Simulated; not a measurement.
# CH2BNSe: single-point calculation

- system: CH2BNSe
- method: RHF-CCSD(T), frozen core/def2-TZVPP

The geometry comes from this level: PBE0-D4/def2-TZVP.

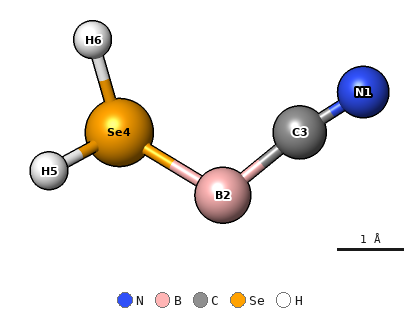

The structure (ball-and-stick view, seen on its broad side; atoms are numbered from 1 in the order of the input).

The input
```yaml
crystal:
  periodic: [false, false, false]
  atoms:
    - {symbol: N, position_ang: [0.238644, -2.474272, -0.843526]}
    - {symbol: B, position_ang: [0.467561, -0.459704, 0.903372]}
    - {symbol: C, position_ang: [0.281709, -1.557684, -0.133887]}
    - {symbol: Se, position_ang: [-0.618986, 1.145250, 0.391997]}
    - {symbol: H, position_ang: [0.310522, 2.216787, 0.758417]}
    - {symbol: H, position_ang: [-0.772019, 1.668997, -1.027629]}
basis:
  gaussian: {orbitals: def2-TZVPP}
correlation: {method: ccsd_t}
```

Run on 2 threads of Arm Neoverse V2, 23 GiB of memory available, shared host.

Command:
```bash
dft run in.yaml --threads 2 --pin off --events-out ev --progress --plain --max-ram 4352MiB
```

The program's output
```
Functional definition: HF
  name "HF"
  cite "Fock, Z. Phys. 61, 126 (1930) doi:10.1007/BF01340294"
  parent pbe
  exchange = exact_x
  correlation = 0
1064 factors; integrals over basis functions are off by at most 1.0e-3 eV
mean field evaluation 1: about -68511.2576 eV, gradient 3.5e1 eV
mean field evaluation 2: about -68511.5148 eV, gradient 3.5e1 eV
mean field evaluation 4: about -68515.6963 eV, gradient 5.8e0 eV
mean field evaluation 8: about -68515.8502 eV, gradient 6.3e-1 eV
mean field evaluation 16: about -68515.8531 eV, gradient 2.9e-6 eV
mean field evaluation 32: about -68511.2791 eV, gradient 1.1e1 eV
mean field evaluation 64: about -68481.4226 eV, gradient 7.2e1 eV
mean field -68515.85310815 eV, -2517.9111600113 hartree, gradient 2.9e-6 eV, S^2 0.000000; 1 other end points of the search recorded, 0 dependent functions left out; unrestricted orbitals would lower it
12 core orbitals not correlated: weight in the atoms' cores, before any rotation towards them, 1.000 or more for the frozen orbitals, at most 0.000 for the correlated occupied ones
reference -68515.85310815 eV, -2517.9111600113 hartree; 15, 15 occupied and 142, 142 virtual orbitals, 1064 factors
second order -19.31794400 eV of doubles, -0.00000000 eV of singles
cycle   1  -19.05105672 eV  change    2.7e-1 eV  update   1.3e-1
cycle   2  -19.72179342 eV  change   -6.7e-1 eV  update   4.3e-2
cycle   3  -19.87002119 eV  change   -1.5e-1 eV  update   2.4e-2
cycle   4  -19.85465153 eV  change    1.5e-2 eV  update   8.7e-3
cycle   5  -19.85835343 eV  change   -3.7e-3 eV  update   4.8e-3
cycle   6  -19.85957253 eV  change   -1.2e-3 eV  update   1.9e-3
cycle   7  -19.85847405 eV  change    1.1e-3 eV  update   9.9e-4
cycle   8  -19.85849144 eV  change   -1.7e-5 eV  update   5.6e-4
cycle   9  -19.85860633 eV  change   -1.1e-4 eV  update   3.7e-4
cycle  10  -19.85831146 eV  change    2.9e-4 eV  update   2.3e-4
cycle  11  -19.85848962 eV  change   -1.8e-4 eV  update   1.4e-4
cycle  12  -19.85851425 eV  change   -2.5e-5 eV  update   6.7e-5
cycle  13  -19.85855821 eV  change   -4.4e-5 eV  update   3.4e-5
cycle  14  -19.85856650 eV  change   -8.3e-6 eV  update   1.3e-5
```

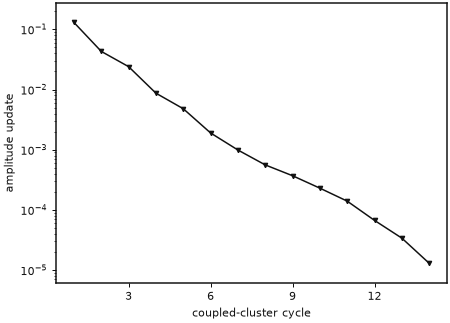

Convergence of the coupled-cluster equations: amplitude update against the coupled-cluster cycle. The residual falls at every step.

```
perturbative correction -1.01198006 eV, -0.0371895812 hartree
Total energy: -68536.72365471 eV, -2518.6781384509 hartree
```

Results in brief

```csv
quantity,value
outcome,converged
total energy,−68536.7237 eV
mean-field energy,−68515.8531 eV
CCSD correlation,−19.8586 eV
(T) correction,−1.0120 eV
T1 diagnostic,0.016
SCF solution under orbital rotations,stable within restricted orbitals
wall time,51 s (CPU time 1.7 min)
peak memory,1.5 GiB
```
